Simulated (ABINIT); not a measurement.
NiO2 (P-3m1), treated twice.

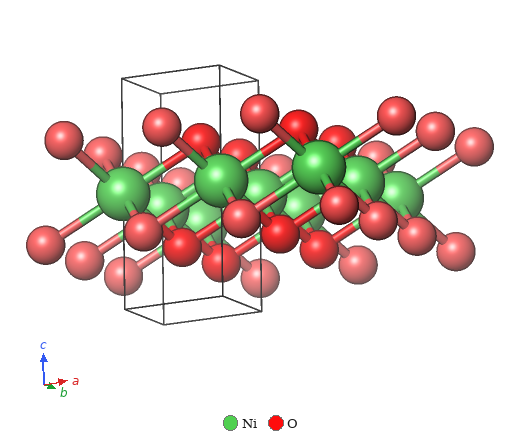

The structure (nickel green, oxygen red). 2×2×1 cells are drawn. Some periodic images of atoms are drawn too.

The structure is trigonal, space group P-3m1 (No. 164). The conventional cell has a = 2.799 Å, b = 2.799 Å, c = 4.618 Å, α = 90.00°, β = 90.00°, γ = 120.00°. Nearest to Ni lie 6 O at 1.88 Å. Nearest to O lie 3 Ni at 1.88 Å. Farther neighbours and most contacts between anions are not listed.

```xyz
3
Lattice="2.7988 0.0000 0.0000 -1.3994 2.4238 0.0000 0.0000 0.0000 4.6183" Properties=species:S:1:pos:R:3 pbc="T T T"
Ni    0.0000    0.0000    2.3091
O     1.3994    0.8079    3.2607
O     0.0000    1.6159    1.3576
```

The cell and positions are those that the Materials Project relaxed with its own functionals (PBE, PBE+U or r2SCAN), kept fixed.

The first (ABINIT, G0W0 on LDA, norm-conserving files, 3×3×2 mesh, 35 bands, screening to 106.1 eV, Godby-Needs plasmon pole) moved the gap on the mesh from 1.12 eV to 2.05 eV.

**Question.** What gap does the second give (ABINIT, evGW on LDA, norm-conserving files, 3×3×2 mesh, 35 bands, screening to 106.1 eV, Godby-Needs plasmon pole, carried to self-consistency)?

2.61 eV, that is +0.56 eV from the first. Updating W too weakens the screening and widens the gap further.

A denser mesh or path gives a starting gap of 0.87 eV: the GW mesh misses a band edge, so its gaps are not the fundamental one.

The 3×3×2 mesh is coarse for this cell, which bears on the long-range parts of exchange and screening.

Measured cost of this study's runs, whether or not they are used above (ABINIT, LDA, NiO2, 3 atoms, cutoff 45 Ha), all on 4 MPI ranks of Arm Neoverse N1, shared host:

| run | k-mesh | bands | screening cutoff | frequencies | runs | wall time |
| --- | --- | --- | --- | --- | --- | --- |
| SCF | 9×9×4 | – | – | – | 1 | 43 s |
| states at fixed density | 3×3×2 | 39 | – | – | 1 | 8.5 s |
| screening | 3×3×2 | 35 | 3.9 Ha | plasmon pole | 1 | 6 s |
| G0W0 self-energy | 3×3×2 | 35 | 3.9 Ha | plasmon pole | 1 | 4.7 s |
| screening, one cycle | 3×3×2 | 35 | 3.9 Ha | plasmon pole | 6 | 4.2 to 4.8 s each |
| evGW self-energy, one cycle | 3×3×2 | 35 | 3.9 Ha | plasmon pole | 3 | 18 to 19 s each |

Each time is that of one step. Some steps read the files of earlier runs, which need not all be listed here.

[Paths, hosts, dates, memory and timing lines, banners, echoed tables and standing remarks are left out of the program output.]

[Logs are printed without paths, hosts, clocks, repeated set-up lines and the standing remarks that a program may print on its own settings, such as how far it seeks lower states.]

[Runs of the session that timed out or met a known fault of the program may be left out.]

[Hosts, paths, dates, database ids (printed as entryN), source tags and the programs' standing remarks are cut or masked in the printed files.]

[G0W0 gaps are taken among the corrected bands and points alone; a level outside them can change the order at an edge.]

[Where the unnamed code stands beside ABINIT at settings called matched, ABINIT's density can come from a denser mesh and the files from another edition; pairs whose starting gaps differed by over 0.03 eV were left out, so agreement reads better than it is.]
